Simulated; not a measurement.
# Relaxation around a Sr vacancy in SrAl₂S₄

A Sr vacancy in SrAl₂S₄, a crystal with space group Cccm: charge state +1, in a supercell of 55 atoms whose total spin moment was set to 1 μB. The atoms were relaxed with PBEsol.

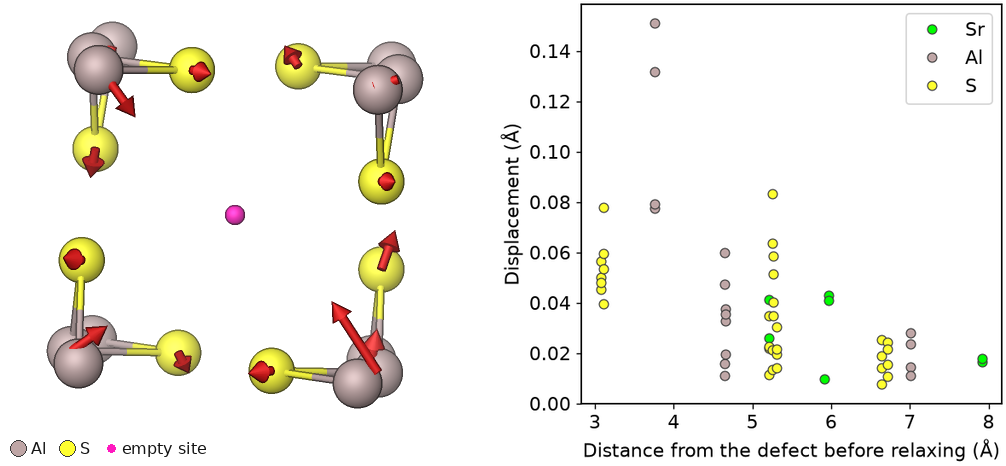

Left: the surroundings of the defect before relaxing, with arrows 10 times as long as the displacements. Right: how far each atom moves.

The nearest neighbours of the empty site are eight S. Their distance from it grows from 3.09 to 3.11 Å on average. Most of their motion is sideways. The largest displacement is 0.15 Å; beyond 5.9 Å, half the shortest distance between a defect and its periodic image, no atom moves by more than 0.05 Å.

The run (relaxation of atoms, PBEsol, spin-polarised, Sr7Al16S32, 55 atoms, charge +1, k-mesh 1×1×1, cutoff 420 eV) took 3.7 min on 4 threads of Arm Neoverse V1, shared host.
